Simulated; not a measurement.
# Electronic density of states of Ge₂Sb₂Te₅

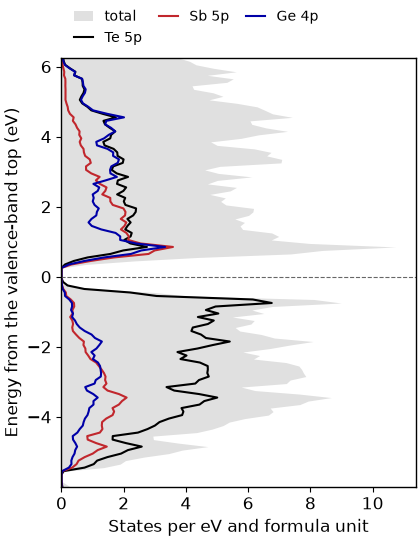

Ge₂Sb₂Te₅, trigonal, space group P3̄m1 (No. 164), with a = 4.294 Å and c = 17.101 Å. An LDA calculation by the program (a plane-wave cutoff of 420 eV and 6 × 6 × 2 k-points); the density of states was taken on 12 × 12 × 4 k-points. Zero is the top of the valence band.

At the top of the valence band, within 1 eV of its edge, the states are mostly Te 5p (75 %). Above the gap of 0.3 eV, the first 1.5 eV of empty states are a mix of Sb 5p (34 %), Te 5p (29 %) and Ge 4p (26 %). The highest peak of filled states in the plot, at about −0.7 eV, is mainly Te 5p (75 %).

LDA as a rule gives too small a gap. Spin–orbit coupling is left out; with Te and Sb it would split and shift some states. The run says nothing on whether this crystal structure is the stable one.

Cost of the run (SCF, bands and DOS, LDA, Ge2Sb2Te5, 9 atoms, k-mesh 6×6×2, cutoff 420 eV, dense mesh 12×12×4): 58 s of wall time on 4 threads of Arm Neoverse V2, shared host.
